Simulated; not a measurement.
**Single-point calculation, with input and output: BNH2Se**

- system: BNH2Se
- method: RKS r2SCAN-D4/def2-TZVPP

The geometry is a minimum found at another level. The geometry comes from this level: PBE0-D4/def2-TZVP.

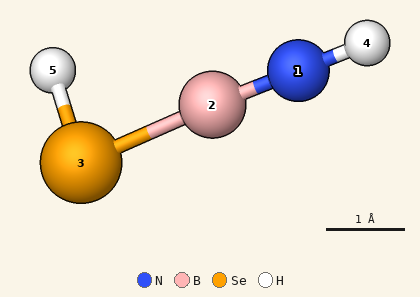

Figure 1. The structure (ball-and-stick view, seen at a tilt; atoms are numbered from 1 in the order of the input).

### The input
```yaml
crystal:
  periodic: [false, false, false]
  atoms:
    - {symbol: N, position_ang: [-1.183220, -0.512339, -0.420863]}
    - {symbol: B, position_ang: [-0.201040, 0.164387, -0.096978]}
    - {symbol: Se, position_ang: [1.273635, 1.277358, 0.379441]}
    - {symbol: H, position_ang: [-1.968788, -1.058809, -0.678987]}
    - {symbol: H, position_ang: [2.079424, 0.129413, 0.817377]}
basis:
  gaussian: {orbitals: def2-TZVPP}
hamiltonian: {xc: r2scan, dispersion: d4}
```

Run on 2 threads of Arm Neoverse V1, 95 GiB of memory available, shared host.

Run as:
```bash
dft run in.yaml --threads 2 --pin off --events-out ev --progress --plain --max-ram 4352MiB
```

### The program's output
```
Functional definition: r2SCAN
  name "r2SCAN"
  cite "Furness, Kaplan, Ning, Perdew & Sun, J. Phys. Chem. Lett. 11, 8208 (2020) doi:10.1021/acs.jpclett.0c02405"
  cite "Furness, Kaplan, Ning, Perdew & Sun, J. Phys. Chem. Lett. 11, 9248 (2020) doi:10.1021/acs.jpclett.0c03077"
  parent r2scan
  parameter k0 = 0.174
  parameter k1 = 0.065
  parameter a1 = 4.9479
  exchange = r2scan_x(k0 = k0, k1 = k1, a1 = a1)
  correlation = r2scan_c
829 factors; their error is unknown
mean field evaluation 1: about -67538.0763 eV, gradient 7.2e1 eV
mean field evaluation 2: about -67468.6730 eV, gradient 1.5e2 eV
mean field evaluation 4: about -67547.8439 eV, gradient 1.5e1 eV
mean field evaluation 8: about -67548.3125 eV, gradient 1.2e-1 eV
mean field evaluation 16: about -67548.2838 eV, gradient 2.9e-4 eV
mean field -67548.28376178 eV, -2482.3536423741 hartree, gradient 6.2e-5 eV, S^2 0.000000; 0 other end points of the search recorded, 0 dependent functions left out
reference -67548.28377176 eV, -2482.3536427411 hartree; 24, 24 occupied and 114, 114 virtual orbitals, 829 factors
Total energy: -67548.30340767 eV, -2482.3543643475 hartree
```

### Results in brief

- outcome: converged
- total energy: −67548.3034 eV
- mean-field energy: −67548.2838 eV
- dispersion energy: −0.0196 eV
- SCF solution under orbital rotations: stable
- wall time: 3 s (CPU time 5.6 s)
- peak memory: 0.15 GiB
